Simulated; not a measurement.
# Relaxation around Cr on the Na site in Na₂CrO₄

Cr on the Na site in Na₂CrO₄, a crystal with space group Cmcm: charge state +3, in a supercell of 56 atoms whose total spin moment was set to 2 μB. The atoms were relaxed with PBEsol.

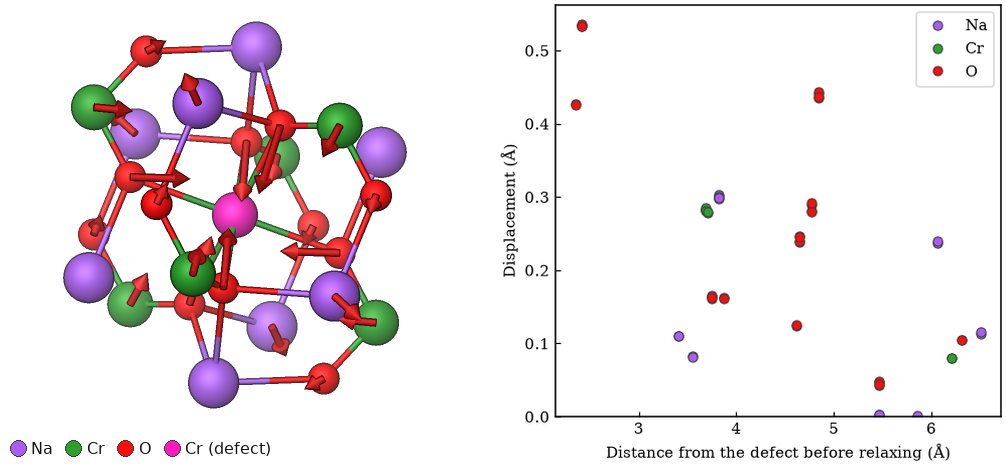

Left: the surroundings of the defect before relaxing, with arrows 3 times as long as the displacements. Right: how far each other atom moves.

The nearest neighbours of the Cr atom are six O. Their distance from it shrinks from 2.39 to 1.91 Å on average. The largest displacement of another atom is 0.54 Å; beyond 4.6 Å, half the shortest distance between a defect and its periodic image, no atom moves by more than 0.45 Å.

The run (relaxation of atoms, PBEsol, spin-polarised, Na15Cr9O32, 56 atoms, charge +3, k-mesh 1×1×1, cutoff 420 eV) took 6.1 min on 4 threads of Arm Neoverse V1, shared host.
